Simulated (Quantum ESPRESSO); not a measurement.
# Phonon dispersion of HfN

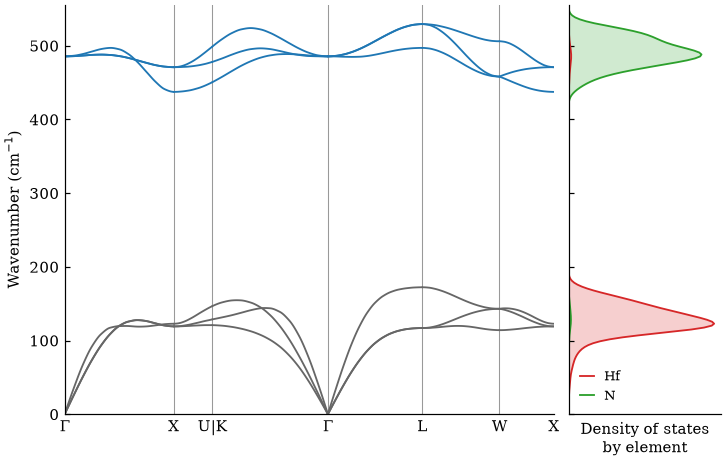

HfN (space group Fm3̄m, No. 225), a = 4.543 Å. The plot shows phonons computed with PBE in Quantum ESPRESSO by density-functional perturbation theory on 3 × 3 × 3 wavevectors (a plane-wave cutoff of 612 eV and 15 × 15 × 15 k-points), at the computed lattice constants. Acoustic and optical branches have colours of their own. The density of states is smoothed a little.

On the lines shown the spectrum ends at 529 cm⁻¹, at L. A gap from 172 to 437 cm⁻¹ parts the acoustic from the optical branches. Hf has most of the kinetic energy under the gap (nearly 100 %), N over it (nearly 100 %). At 300 K the thermal energy kT corresponds to 209 cm⁻¹; the harmonic heat capacity then reaches 81 % of the classical 3R per mole of atoms.

Measured cost of this study's runs, whether or not they are used above (PBE, HfN, 2 atoms, k-mesh 15×15×15, cutoff 45 Ry, q-mesh 3×3×3), on shared hosts:

| program | run | hardware | wall time |
| --- | --- | --- | --- |
| Quantum ESPRESSO's ph.x | phonons by linear response | 4 MPI ranks of Arm Neoverse V1 | 27 min |
| Quantum ESPRESSO's matdyn.x | phonon dispersion | 1 thread of Arm Neoverse V1 | 0.47 s |

Each time is that of one step. Some steps read the files of earlier runs, which need not all be listed here.

[This study's Quantum ESPRESSO runs used version 7.5.]
